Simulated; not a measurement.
# How the atoms sit in ScIrP

ScIrP (space group P6̄2m, No. 189), a = 6.366 Å and c = 3.923 Å. This is the relaxed structure, by PBE.

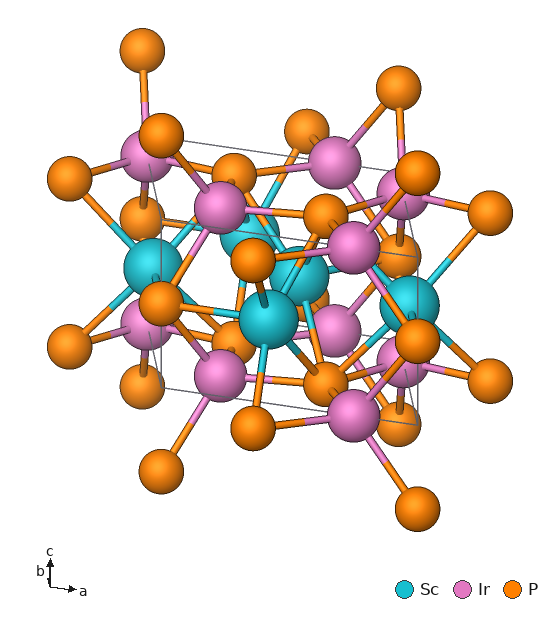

The frame is the conventional cell. Atoms beyond the cell are drawn where they complete the neighbours of those inside.

Around each Sc lie five P, at the corners of a square pyramid, 2.67–2.74 Å away. Each Ir has four P neighbours, 2.43–2.52 Å away, at the corners of a distorted tetrahedron. The ScP₅ square pyramids share edges and corners with one another. The IrP₄ tetrahedra share edges and corners with one another. Taken together, the bonds run through the whole crystal in three dimensions.

The conventional cell holds 3 formula units in 137.7 Å³, which makes a density of 9.70 g/cm³.

The run (cell relaxation, PBE, ScPIr, 9 atoms, k-mesh 6×6×8, cutoff 420 eV) took 40 s on 8 threads of Intel Xeon Platinum 8259CL at 2.50GHz (Skylake/Cascade Lake), shared host.
